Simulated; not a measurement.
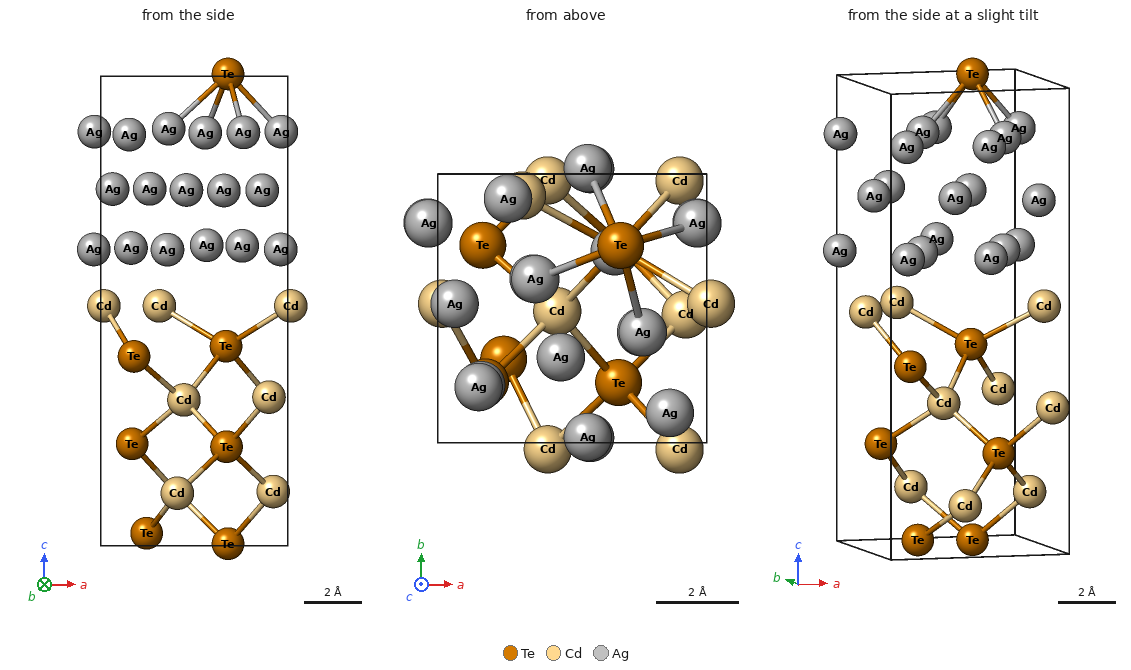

A ball-and-stick picture of a periodic stack of two materials, seen from the side, from above and from the side at a slight tilt; the box is the simulation cell in a reduced setting, and 1×1 cells are drawn in the plane (a layer on the cell's face shows at both ends).

Question: Which crystals and which planes make up the interface?

Answer: CdTe (1 0 0) (F-43m, 12 atoms) and Ag (1 0 0) (Fm-3m, 15 atoms).

Question: Give the in-plane cell and the period of the stack.

Answer: The in-plane vectors are 6.62 and 6.62 Å long, those of CdTe, to which Ag is strained; the stack repeats after 16.6 Å.

The atoms and the stacking vector were relaxed with DFT PBE, scalar-relativistic, plane waves, PAW, the in-plane cell held. The two parents, named as they started, are listed structures, not always the stable forms, and thin layers can change their stacking on relaxation.

The PBE cell relaxation behind this (27 atoms in its input) took 23 min of wall time on 8 threads of Intel Xeon 6975P-C (Granite Rapids), with a peak memory of 10 GiB. The host was shared, so the time is rough. The program was a development build.
